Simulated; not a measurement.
# Phonon dispersion of KF

Carobbiite (KF) in the cubic space group Fm3̄m, a = 5.421 Å. The phonons were computed with PBE from force constants that density-functional perturbation theory gave on 4 × 4 × 4 wavevectors, at the computed lattice constants. The density of states is smoothed a little.

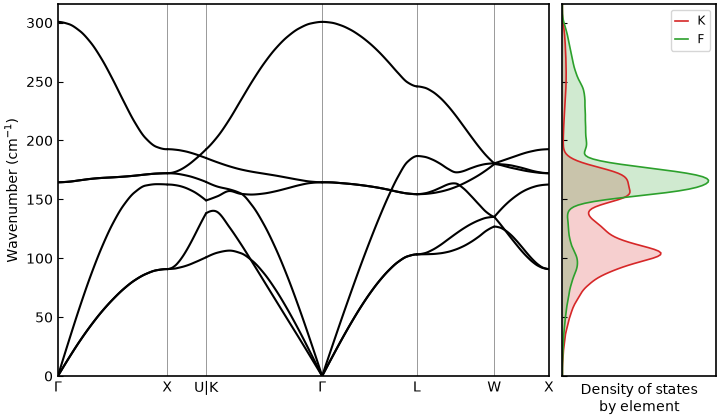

In the lowest 30 % of the frequency range K has 74 % of the density of states, in the highest quarter F has 81 %. The slopes of the acoustic branches next to Γ give speeds of sound towards X of 2.5 km/s for the two transverse waves and 4.9 km/s for the longitudinal one. Along Γ–X, for example, the two lowest branches coincide: they are the transverse acoustic pair, which reaches 90.8 cm⁻¹ at X. With these modes the heat capacity at 300 K is 95 % of the Dulong–Petit value. The zero-point energy comes to 28.2 meV per atom. The LO–TO splitting is included. It puts the highest mode at Γ, approached from X, at 301 cm⁻¹; without it all modes there would lie at 165 cm⁻¹ or below.

Cost of the run (DFPT phonons, PBE, KF, 2 atoms, k-mesh 8×8×8, cutoff 420 eV, q-mesh 4×4×4): 87 s of wall time on 2 threads of Arm Neoverse V2, shared host.
